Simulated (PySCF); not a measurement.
**H2S (hydrogen sulfide): TPSS/aug-cc-pVTZ**

Aim: the vertical singlet–triplet gap of H2S (hydrogen sulfide) at TPSS/aug-cc-pVTZ, from 2 runs. The job is set up through a Python script.

The calculation is run with PySCF 2.14.0.

3 further runs of the same task are left out: 3 set aside as unsound or not needed. Runs told in other sessions of the task aren't counted.

**The experiment to reproduce.**

NIST CCCBDB quotes, for the gas: dipole moment 0.97 D.

The runs below are set against these values where they give the same quantity.

## (1) Starting point

H2S: 3 atoms, total charge 0, spin state singlet. SMILES: `S`. The coordinates come from a PBE0-D4/def2-TZVP relaxation.

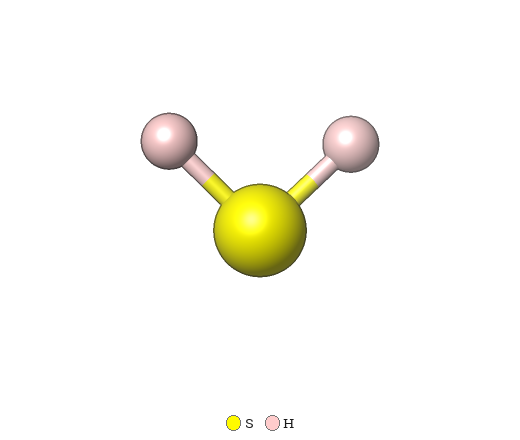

The structure, seen from a chosen angle (sulfur yellow, hydrogen pink).

## (2) A single-point energy at TPSS/aug-cc-pVTZ

job.py reads:

```python
# S
from pyscf import gto, dft

molecule = gto.M(
    atom='''
S      0.936359    -0.530257     0.460904
H      0.185004     1.885380     0.306892
H     -1.121363    -1.355123    -0.767796
''',
    verbose=3,
    spin=0,
    unit='bohr',
    basis='aug-cc-pvtz',
    max_memory=1860,
)

mf = dft.RKS(molecule, xc='tpss')
mf.grids.level = 5
mf.conv_tol = 1e-10
mf.kernel()
if not mf.converged:
    mf = mf.newton().run(mf.mo_coeff, mf.mo_occ)

e_tot = mf.e_tot
print('E = %.10f Eh' % e_tot)
```

Run with:

```console
$ OMP_NUM_THREADS=1 python job.py
```

What it wrote:

```text
converged SCF energy = -399.435568959497
E = -399.4355689595 Eh
```

Wall time 12 s (1 thread of Arm Neoverse V1, shared host); peak memory 0.54 GiB.

## (3) The triplet at the same level

mol.xyz reads:

```xyz
3
H2S
S      0.495500    -0.280600     0.243900
H      0.097900     0.997700     0.162400
H     -0.593400    -0.717100    -0.406300
```

job.py reads:

```python
from pyscf import gto, dft

mol = gto.M(
    atom='mol.xyz',
    max_memory=1860,
    basis='aug-cc-pvtz',
    verbose=3,
    spin=2,
)

mf = dft.UKS(mol)
mf.xc = 'tpss'
mf.conv_tol = 1e-10
mf.grids.level = 5
mf.kernel()
if not mf.converged:
    mf = mf.newton().run(mf.mo_coeff, mf.mo_occ)

e_tot = mf.e_tot
print('E = %.10f Eh' % e_tot)
```

Run with:

```console
$ OMP_NUM_THREADS=1 python job.py
```

What it wrote:

```text
WARN: HOMO -0.0387389269873373 >= LUMO -0.285278347739913

WARN: HOMO -0.0550452873216079 >= LUMO -0.246191692360203

WARN: HOMO -0.0580303490782077 >= LUMO -0.238471890355312

WARN: HOMO -0.0587704304366685 >= LUMO -0.237253562944362

WARN: HOMO -0.0588909468668577 >= LUMO -0.237273646983659

WARN: HOMO -0.0585659938272194 >= LUMO -0.23672754313193

WARN: HOMO -0.0586060325012197 >= LUMO -0.236762875758213

WARN: HOMO -0.0586664108160679 >= LUMO -0.236845210384446

WARN: HOMO -0.0586512880101093 >= LUMO -0.236824828425355

WARN: HOMO -0.0586526290322551 >= LUMO -0.236826638180461

WARN: HOMO -0.0586526895653767 >= LUMO -0.236826921968267

WARN: HOMO -0.058652959035407 >= LUMO -0.236827272033194

WARN: HOMO -0.0586682865721926 >= LUMO -0.236844487277896

WARN: HOMO -0.0586676489157059 >= LUMO -0.236844071549579

WARN: HOMO -0.0586708626947567 >= LUMO -0.236845210102069

WARN: HOMO -0.058694468529624 >= LUMO -0.236869311911815

WARN: HOMO -0.0586983385168702 >= LUMO -0.236877226694402

WARN: HOMO -0.0587111985375515 >= LUMO -0.236911356680773

WARN: HOMO -0.0587203582739591 >= LUMO -0.236928626189131

WARN: HOMO -0.0587222737601811 >= LUMO -0.236932340143023

WARN: HOMO -0.0587226394787219 >= LUMO -0.236932868807076

converged SCF energy = -399.233691109951  <S^2> = 2.006913  2S+1 = 3.0046052
E = -399.2336911100 Eh
```

Wall time 46 s (1 thread of Arm Neoverse V1, shared host); peak memory 0.54 GiB.

## (4) What came out

Level: TPSS/aug-cc-pVTZ.

| quantity | value |
| --- | --- |
| singlet: total energy | -399.43557 Eh |
| singlet: dipole moment | 1.00 D |
| singlet: HOMO energy | -6.40 eV |
| singlet: LUMO energy | -0.69 eV |
| singlet: HOMO–LUMO gap | 5.70 eV |
| triplet: total energy | -399.23369 Eh |
| triplet: dipole moment | 0.17 D |
| triplet: HOMO energy (highest over α and β) | -1.60 eV |
| triplet: ⟨S²⟩ | 2.007 |
| vertical energy of the triplet above the singlet | 5.493 eV |

In words: At this shape the triplet lies 5.49 eV (127 kcal/mol) above the singlet. Mulliken charges (singlet) run from -0.15 on S1 to +0.08 on H2; in a basis this large or diffuse they mean little. At TPSS/aug-cc-pVTZ: The measured dipole moment is 0.97 D (NIST CCCBDB); the computed value is 0.03 D (3 %) too high.
